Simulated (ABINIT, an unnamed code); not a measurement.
# CsH (Fm-3m): the gap against temperature, part 5 of 5

How much does zero-point motion change the gap of CsH (Fm-3m)?

ABINIT 10.8.3; DFT LDA, scalar-relativistic, plane waves, PseudoDojo norm-conserving pseudopotentials.

So far. Step 14 (Electron-phonon self-energy): At 0 K, on the mass shell, the valence top moves by +83 meV and the conduction bottom by -47 meV; Fan and Debye-Waller terms partly cancel.

The database entry behind the starting cell differs from later determinations by our own check (0.1 to 0.3 % short, probably kX units), so it need not match the best structure at ambient conditions.

## Step 16: The same in the unnamed code

A second program on the same cell, potentials, cutoff and meshes tests the implementation of the phonon response, not its convergence. Its field response is summed in its own way.

This step: DFT LDA, scalar-relativistic, plane waves, PseudoDojo norm-conserving pseudopotentials (unnamed code).

File input.yaml:

```yaml
crystal:
  lattice:
    - [-3.0474392086, 0.0, 3.0474392086]
    - [0.0, 3.0474392086, 3.0474392086]
    - [-3.0474392086, 3.0474392086, 0.0]
  atoms:
    - { symbol: Cs, position: [0.0, 0.0, 0.0] }
    - { symbol: H, position: [0.5, 0.5, 0.5] }
kpoints:
  mp_grid: { grid: [6, 6, 6] }
hamiltonian:
  xc: lda
  pseudopotentials: { kind: nc, accuracy: standard }
scf:
  occupations: { method: fixed }
output:
  eigenvalues: true
basis:
  ecutwfc: 843.553
phonons:
  method: dfpt
  dielectric: true
  rigid_motions: translations
  qmesh: [2, 2, 2]
  temperatures: { t_max: 1000, t_step: 50 }
  qpath:
    path:
      - [[0.0, 0.0, 0.0], [0.0, 0.5, 0.5], [0.0, 0.625, 0.375]]
      - [[-0.375, 0.375, 0.0], [0.0, 0.0, 0.0], [0.0, 0.5, 0.0], [-0.25, 0.5, 0.25], [0.0, 0.5, 0.5]]
    npoints: 10
```

The run is started by

```
$ dft run input.yaml --threads 2 --pin off --max-ram 4096MiB --backend cpu --events-out ev --progress --plain --runs-dir out
```

What it wrote:

```text
Warning: basis.ecutwfc = 843.553 eV is below the records' recommended 1006.821291 eV, and the density's cutoff is lower with it unless basis.ecutrho_ratio is high enough to keep the records' density cutoff: compare with a run at a higher cutoff
Engine: dft, aarch64-unknown-linux-gnu
Pseudopotentials: kind: nc
Pseudopotential: Cs, nc, valence charge 9, recommended cutoff 653.07327 eV (normal), Cs.nc.paw (PseudoDojo's, or run here from an input of PseudoDojo's; its table is named by hamiltonian.pseudopotentials.accuracy)
Pseudopotential: H, nc, valence charge 1, recommended cutoff 1006.821291 eV (normal), H.nc.paw (PseudoDojo's, or run here from an input of PseudoDojo's; its table is named by hamiltonian.pseudopotentials.accuracy)
Functional definition: SPW92
  exchange = slater_x
  correlation = pw_c
Crystal: 2 atoms, lattice volume = 56.602 Å³
Basis set: ecut = 843.553 eV, 3143 PW (Γ), exchange–correlation on 90×90×90 points (8 copies of the dense FFT grid, shifted against one another)
Bands: 9, of which v1, the nominal top of the filled ones, is band 5 counted from 1 (4 counted from 0)
Symmetry: 48 space group operations
k-points: 30 of 216 (irreducible under 8 space group operations, time reversal used)
Non-local potential: Cs, projectors of the file, l = 0: 2, l = 1: 2, l = 2: 2, l = 3: 2
Non-local potential: H, projectors of the file, l = 0: 2, l = 1: 1
Initial density: superposition of atomic densities (chi_scale 0.1, normalization cell, long waves kept (reshape's long-wave potential 0.00 eV rms))
Initial wavefunctions: pseudopotential atomic-orbital guess
Functional: x = slater, c = lda
SCF iter   1: F=—  HF=-654.417366 eV  |F-HF|=—  |Δ(HF+E_count)|=         —  Δρ=4.03e-2  dr2=1.52e0  ethr=3.10e-3  ⟨swp⟩=5.3  Hψ=1840  notcnv=0  defer=48
preconditioner: auto → none  [insulator: Δε(μ)=3.202 eV  Ē_g=11.372 eV  n_scr=8 (ndim 8)  ℏωp=14.0 eV  f_vac=0.000  ε∞_Penn≈2.5]
SCF iter   2: F=—  HF=-653.843400 eV  |F-HF|=—  |Δ(HF+E_count)|=   5.74e-1  Δρ=6.03e-3  dr2=3.82e-2  ethr=3.10e-3  ⟨swp⟩=3.0  Hψ=677  notcnv=0  defer=54
SCF iter   3: F=—  HF=-653.840354 eV  |F-HF|=—  |Δ(HF+E_count)|=   3.05e-3  Δρ=2.95e-3  dr2=3.99e-3  ethr=3.82e-4  ⟨swp⟩=2.2  Hψ=610  notcnv=0  defer=56
SCF iter   4: F=—  HF=-653.841647 eV  |F-HF|=—  |Δ(HF+E_count)|=   1.29e-3  Δρ=4.34e-4  dr2=1.17e-4  ethr=3.99e-5  ⟨swp⟩=2.2  Hψ=341  notcnv=0  defer=56
SCF iter   5: F=—  HF=-653.841680 eV  |F-HF|=—  |Δ(HF+E_count)|=   3.30e-5  Δρ=7.74e-5  dr2=1.70e-6  ethr=1.17e-6  ⟨swp⟩=2.6  Hψ=498  notcnv=0  defer=56
SCF iter   6: F=—  HF=-653.841680 eV  |F-HF|=—  |Δ(HF+E_count)|=   4.63e-7  Δρ=2.22e-5  dr2=2.04e-7  ethr=1.70e-8  ⟨swp⟩=2.1  Hψ=418  notcnv=0  defer=55
SCF iter   7: F=—  HF=-653.841695 eV  |F-HF|=—  |Δ(HF+E_count)|=   1.53e-5  Δρ=4.05e-6  dr2=6.93e-9  ethr=2.04e-9  ⟨swp⟩=2.4  Hψ=413  notcnv=0  defer=54
SCF iter   8: F=—  HF=-653.841695 eV  |F-HF|=—  |Δ(HF+E_count)|=   1.93e-9  Δρ=4.85e-7  dr2=1.03e-10  ethr=6.93e-11  ⟨swp⟩=2.5  Hψ=438  notcnv=0  defer=54
SCF iter   9: F=-653.841695 eV  HF=-653.841695 eV  |F-HF|=2.27e-13  |Δ(HF+E_count)|=  4.77e-12  Δρ=2.47e-8  dr2=3.41e-13  ethr=1.00e-12  ⟨swp⟩=13.7  Hψ=2836  notcnv=0
SCF 1 converged in 9 iterations: F = -653.841695 eV  dr2 = 3.41e-13
NSCF: frozen V_eff on 3 k-points
DFPT response loops at Γ: preconditioner auto → none (the input reference at scf.mixing.eps_inf says where Resta's filter doesn't serve); β = 0.50; Broyden in place of MSR1
── the response to a field inside a basis, on 6×6×6 k-points: an SCF that follows is theirs, and a resumed run solves both again ──
Bands: 6, of which v1, the nominal top of the filled ones, is band 5 counted from 1 (4 counted from 0)
k-points: 28 of 216 (irreducible under 12 space group operations)
Initial density: handed on by an earlier stage of this run
Initial wavefunctions: pseudopotential atomic-orbital guess (no wavefunctions were taken with the density)
Eigensolver: Dense (28 Hₖ)
SCF iter   1: F=—  HF=-653.841481 eV  |F-HF|=—  |Δ(HF+E_count)|=         —  Δρ=1.40e-4  dr2=1.29e-6  ethr=1.00e-1
preconditioner: auto → none  [insulator: Δε(μ)=2.072 eV  Ē_g=9.504 eV  n_scr=8 (ndim 8)  ℏωp=14.0 eV  f_vac=0.003  ε∞_Penn≈3.2]
SCF iter   2: F=—  HF=-653.841482 eV  |F-HF|=—  |Δ(HF+E_count)|=   1.17e-6  Δρ=7.10e-5  dr2=3.28e-7  ethr=1.29e-8
SCF iter   3: F=-653.841482 eV  HF=-653.841482 eV  |F-HF|=7.58e-10  |Δ(HF+E_count)|=   4.06e-7  Δρ=1.21e-6  dr2=1.05e-9  ethr=3.28e-9
SCF 1 converged in 3 iterations: F = -653.841482 eV  dr2 = 1.05e-9
DFPT response loops at Γ: mixed as the last ones told, above
NSCF: frozen V_eff on 16 k-points
NSCF: frozen V_eff on 136 k-points
DFPT response loops at q = (0, 0, -0.5) (fractional): preconditioner auto → Resta (q_TF=auto, 2.044 Å⁻¹)  ε∞=5.9 (no band partly filled); β = 1.00, the filter's whole step (`scf.mixing.beta` (0.50) is not read by the response loops at its default; to damp them type it under 1.00, their step now; it binds the ground state too); Broyden in place of MSR1
NSCF: frozen V_eff on 92 k-points
DFPT response loops at q = (0, -0.5, -0.5) (fractional): mixed as the last ones told, above
SCF converged after 9 iterations
Free energy (F): -653.841695 eV
Harris-Foulkes:  -653.841695 eV  (|F-HF|=2.27e-13)
Internal energy: -653.841695 eV  (E = F + TS)
E sigma→0 (E₀):  -653.841695 eV
Fermi energy:    4.292315 eV
--- Per-component energies (eV) ---
  E_band       = -51.929688
  E_kinetic    = 154.962553
  E_local      = -312.516034  (includes V_loc(G=0)·N_el)
  E_nonlocal   = 89.949234
  E_hartree    = 77.336663
  E_xc         = -196.286393
  E_vxc        = -138.998776  (∫ρ·V_xc dr)
  E_ewald      = -467.287719
  E_smearing   = -0.000000  (= −TS)
  E_closure    = 0.000000  (closes the sum)
  Σ components = -653.841695   (vs F -653.841695, Δ=0.00e0)
--- Band table (eV; the first three rows and the last of 30) ---
  k-point 0: bands = ["-17.3342", "-3.5411", "-3.5411", "-3.5411", "2.1246", "9.2650", "9.2650", "9.2650", "10.4330"]
  k-point 1: bands = ["-17.3012", "-3.9113", "-3.5764", "-3.5764", "2.6553", "8.3404", "9.4315", "9.4315", "10.0164"]
  k-point 2: bands = ["-17.2336", "-4.5308", "-3.6450", "-3.6450", "3.6742", "6.8369", "9.0496", "9.0496", "10.5142"]
  k-point 29: bands = ["-17.1565", "-4.6086", "-3.9465", "-3.9465", "2.6599", "6.8559", "10.1169", "12.5885", "12.5885"]
--- Phonons (Γ-DFPT): 2 representative perturbations + reference, on 30 of 216 k-points (Σ response iterations 6) ---
  k mesh reduced under 8 symmetry operations, with k and −k counted as one. Each operation leaves every solved perturbation unchanged. A smaller set is not considered because the run solves the response to a homogeneous field
  ASR residual: 2.462e-5 → 0.000e0 eV/Å²; symmetrization residual: 1.457e-7 eV/Å²
  ASR residual per site (eV/Å²): 2.46e-5 4.34e-6
  Γ frequencies (cm⁻¹): 0.00 0.00 0.00 452.17 452.17 452.17
  ε∞ (high-frequency dielectric tensor):
        3.593609    -0.000000    -0.000000
       -0.000000     3.593609     0.000000
       -0.000000     0.000000     3.593609
  ε⁰ (static dielectric tensor: ions relaxed, cell fixed):
        9.201117     0.000000     0.000000
        0.000000     9.201117     0.000000
        0.000000     0.000000     9.201117
  ε⁰ − ε∞ (ionic part):
        5.607508     0.000000     0.000000
        0.000000     5.607508     0.000000
        0.000000     0.000000     5.607508
  softest optical mode at Γ: 452.17 cm⁻¹; the repairs (sum rule, projections) moved no ω² at Γ by more than (1.19 cm⁻¹)²
  Born effective charges Z* (e; rows j = field, columns β = displacement):
    site 0:
         1.14865    0.00000    0.00000
         0.00000    1.14865   -0.00000
         0.00000   -0.00000    1.14865
    site 1:
        -1.14865   -0.00000   -0.00000
        -0.00000   -1.14865    0.00000
        -0.00000    0.00000   -1.14865
  Z* charge neutrality: 3.353e-4 e pre-enforcement
  solved inside a basis spanned on kpoints, on 6×6×6 k-points, its susceptibility summed on 10×10×10: ε∞ is read to err by 8.0e-3, Z* by 9.7e-3 e (field_mesh: kpoints solves on kpoints); Z* is corrected for what the basis lacks
  optical modes at Γ without the LO–TO term, one row a degenerate level:
      ω (cm⁻¹)  modes    IR ((D/Å)²/amu)
        452.17      3            91.2807
  optical modes at Γ + LO–TO along q̂ = [1.0000, 0.0000, 0.0000]:
      ω (cm⁻¹)  modes    IR ((D/Å)²/amu)
        452.17      2            60.8538
        723.54      1            30.4269
  optical modes at Γ + LO–TO along q̂ = [0.0000, 1.0000, 0.0000]:
      ω (cm⁻¹)  modes    IR ((D/Å)²/amu)
        452.17      2            60.8538
        723.54      1            30.4269
  optical modes at Γ + LO–TO along q̂ = [0.0000, 0.0000, 1.0000]:
      ω (cm⁻¹)  modes    IR ((D/Å)²/amu)
        452.17      2            60.8538
        723.54      1            30.4269
--- Phonons (arbitrary-q DFPT): 3 irreducible q on the 2×2×2 mesh ---
  q = [0.0000, 0.0000, 0.0000] (star 1, of the zone-centre solve; hermiticity 3.88e-7, symmetrization 1.48e-15): -0.00 -0.00 0.00 452.17 452.17 452.17
  q = [0.0000, 0.0000, -0.5000] (star 4, 2 solved perturbations on 68 of 216 k-point pairs; hermiticity 1.02e-12, symmetrization 5.64e-13): 41.80 41.80 64.08 567.21 567.21 739.63
  q = [0.0000, -0.5000, -0.5000] (star 3, 4 solved perturbations in 152 linear systems a pass and spin channel, the states on 46 of 216 k-point pairs; hermiticity 1.97e-7, symmetrization 2.30e-13): 27.43 27.43 57.27 471.67 471.67 518.96
  sum rule: each row above includes the acoustic sum rule's correction from the zone centre's row sums; it moved no ω² by more than (1.08 cm⁻¹)²
  mesh force constants: q→R imaginary residual 3.84e-17; ASR residual 2.462e-5 → 0.000e0 eV/Å²; symmetrization residual 1.554e-15 eV/Å²
  interpolated dispersion: 63 rows × 6 modes
  density of states and harmonic sums: on the 18×18×18 q-mesh, interpolated from the force constants of a 2×2×2 supercell (with the dipole–dipole term)
  largest difference from the sums on the solved wave vectors: F 8.29e-2 eV, S 1.16e-4 and C_V 3.17e-5 eV/K
  zero-point energy: 0.113507 eV/cell   skipped modes (ω ≤ 0): 3   left out of the sums: 8.57e-5 of the cell's modes: C_V's classical limit lies that fraction below 3 k_B per atom; for a crystal, a wire or a layer, F and S can be off by more, and a phonons.interpolated_qmesh denser along its periods is the remedy for the sampling
```

Run time: 66 s. Hardware: 2 threads of Arm Neoverse N1, shared host; peak memory 0.55 GiB; 2.2 min of CPU time.

Numbers from this step:

* sum-rule residual before enforcement: 2.46e-5 eV/Å²
* miss of the charge sum rule: 3.35e-4 e
* estimated error of the dielectric tensor: 0.008011
* estimated error of the Born charges: 0.009709 e
* mean frequency: 305.2 cm⁻¹
* Debye temperature (second moment): 753 K
* logarithmic mean frequency: 153.5 cm⁻¹
* mean high-frequency dielectric constant: 3.594
* largest Born charge in size (third of the trace): 1.149 e
* mean static dielectric constant: 9.201
* highest mode moved by the LO-TO term: 723.5 cm⁻¹
* zero-point energy per atom: 56.75 meV
* vibrational entropy at 300 K: 35.88 J/(mol atoms K)

Transverse modes. Infrared lines, with heights relative to the strongest:

```
position (cm⁻¹)  label  IR intensity ((D/Å)²/amu), degenerate modes summed, relative
            452    T1u                                                           100
```

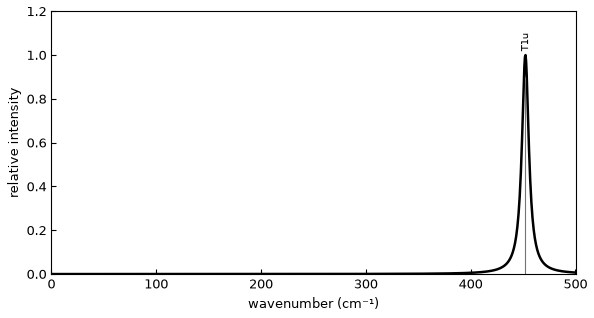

The infrared spectrum, broadened with Lorentzians of width 8 cm⁻¹; bars mark the lines.

## Step 17: Side by side: ABINIT PseudoDojo and the unnamed code, PseudoDojo

Worked out from the results:

```
root-mean-square difference             : 0.01 cm⁻¹
largest difference                      : 0.02 cm⁻¹
root-mean-square difference on the path : 0 cm⁻¹
largest difference on the path          : 0.2 cm⁻¹
```

The two runs side by side. Further quantities:

```
                                                                               quantity  ABINIT PseudoDojo  unnamed, PseudoDojo
                                                                                mean ε∞              3.644               3.594
largest Born charge in size (e; the first before, the second after the charge sum rule)              1.159               1.149
```

The interpolated bands of the two lie on top of each other.

At the solved wavevectors the largest difference (acoustic modes at Γ apart) is 0.003 % of the highest mode.

## Step 18: Results

```json
{
 "space group after relaxation": "Fm-3m",
 "volume per atom": "28.3 Å³",
 "highest optical zone-centre mode (no LO-TO term)": "452.2 cm⁻¹",
 "highest mode moved by the LO-TO term": "723.6 cm⁻¹",
 "mean high-frequency dielectric constant": "3.64",
 "largest Born charge in size (third of the trace)": "1.16 e",
 "mean static dielectric constant": "9.33",
 "q mesh": "2×2×2",
 "lowest mode on the q mesh (acoustic ones at the zone centre apart)": "27.4 cm⁻¹",
 "zero-point energy per atom": "56.8 meV",
 "heat capacity at 300 K": "19.4 J/(mol atoms K)",
 "vibrational entropy at 300 K": "35.8 J/(mol atoms K)",
 "Kohn-Sham gap on the mesh": "1.75 eV",
 "zero-point shift of the gap": "-130 meV",
 "shift of the gap at 300 K": "-60 meV",
 "imaginary modes on the q mesh": "none",
 "largest difference from the unnamed code, PseudoDojo": "0.02 cm⁻¹"
}
```

**Reading.** Electron-phonon coupling alone, on the mass shell and without the expansion of the lattice, changes the 1.75 eV Kohn-Sham gap of CsH (Fm-3m) by -130 meV at 0 K and by -60 meV at 300 K, in the last sum; the other sums gave +51, -71 and -121 meV at 0 K, so the value is not converged. At the LDA level the optical modes of CsH (Fm-3m) at the zone centre (no LO-TO term) lie at 452 cm⁻¹. Along the directions run, the highest mode that the macroscopic field moves lies at 724 cm⁻¹. Lattice motion raises the mean dielectric constant from 3.644 to 9.332. The Lyddane-Sachs-Teller relation holds: (ωLO/ωTO)² is 2.56 and ε₀/ε∞ is 2.56. ABINIT PseudoDojo and the unnamed code, PseudoDojo agree to 0.02 cm⁻¹ (0.003 % of the highest mode compared) on all solved modes but the acoustic ones at Γ, without the LO-TO term. These are harmonic frequencies at zero temperature: anharmonic shifts and linewidths and thermal expansion are left out. Spin-orbit coupling is left out, which can matter for the heavy elements here. The unnamed code warns that the cutoff lies 16 % under the one recommended for these files; agreement at one cutoff is not convergence. The q mesh stands for a supercell only 8.6 Å across, so branches between the solved wavevectors are rough.

[Host names and launcher messages were left out of these logs when they were recorded.]

[Logs are printed without paths, hosts, clocks, repeated set-up lines and the standing remarks that a program may print on its own settings, such as how far it seeks lower states.]

[Hosts, paths, dates, database ids (printed as entryN), source tags and the programs' standing remarks are cut or masked in the printed files.]
